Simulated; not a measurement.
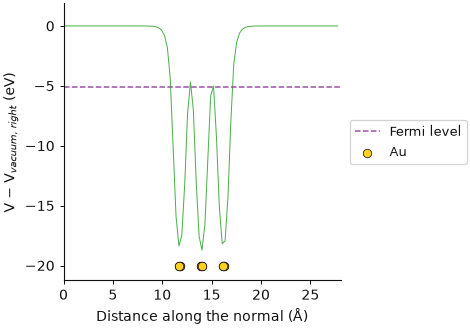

Plane-averaged electrostatic potential energy of an electron across the slab; circles at the bottom mark the heights of the atoms.

This input was run:

```
crystal:
  lattice:
    - [6.1520446281, 0.0, 0.0]
    - [-2.7846162569, 5.4857602397, 0.0]
    - [0.0, 0.0, 28.0535102763]
  atoms:
    - { symbol: Au, position: [0.7788373636, 0.7211626364, 0.5728791354] }
    - { symbol: Au, position: [0.292934085, 0.707065915, 0.5777892656] }
    - { symbol: Au, position: [0.792934085, 0.207065915, 0.5777892656] }
    - { symbol: Au, position: [0.2788373636, 0.2211626364, 0.5728791354] }
    - { symbol: Au, position: [0.6264971195, 0.8735028805, 0.6559884447] }
    - { symbol: Au, position: [0.1141689647, 0.8858310353, 0.6534019458] }
    - { symbol: Au, position: [0.6141689647, 0.3858310353, 0.6534019458] }
    - { symbol: Au, position: [0.1264971195, 0.3735028805, 0.6559884447] }
    - { symbol: Au, position: [0.448235951, 0.051764049, 0.7314586531] }
    - { symbol: Au, position: [0.9482545807, 0.0517454193, 0.7358213215] }
    - { symbol: Au, position: [0.4482545807, 0.5517454193, 0.7358213215] }
    - { symbol: Au, position: [0.948235951, 0.551764049, 0.7314586531] }
basis:
  ecutwfc: 420
kpoints:
  mp_grid: { grid: [7, 7, 1] }
hamiltonian:
  xc: pbe
scf:
  occupations: { method: gaussian, width: 0.1 }
output:
  forces: true
  stress: true
  eigenvalues: true
efield:
  axis: 3
  dipole_correction: true
  ramp_width: 0.04
```

Launched with:
```bash
dft run input.yaml --threads 8 --pin off --max-ram 20480MiB --backend cpu --events-out ev --progress --plain --runs-dir out
```

Read off the work function of each face.

Answer. The work function is 5.12 eV, the same on both faces. The two vacuum levels agree, so the slab has no net dipole along its normal.

How thick are slab and vacuum?

Answer. The outermost atoms are 4.6 Å apart, which leaves 23.5 Å of vacuum in a cell 28.1 Å high.

The atoms aren't at rest in this cell (largest force 0.3 eV/Å), so the relaxed material can differ. Spin-orbit coupling is left out, which matters for Au.

Timing: a run of the PBE single point behind this (12 atoms in its input) took 27 s of wall time on 8 threads of Intel Xeon Platinum 8375C (Ice Lake), with a peak memory of 4.8 GiB. The host was shared, and the program was a development build.
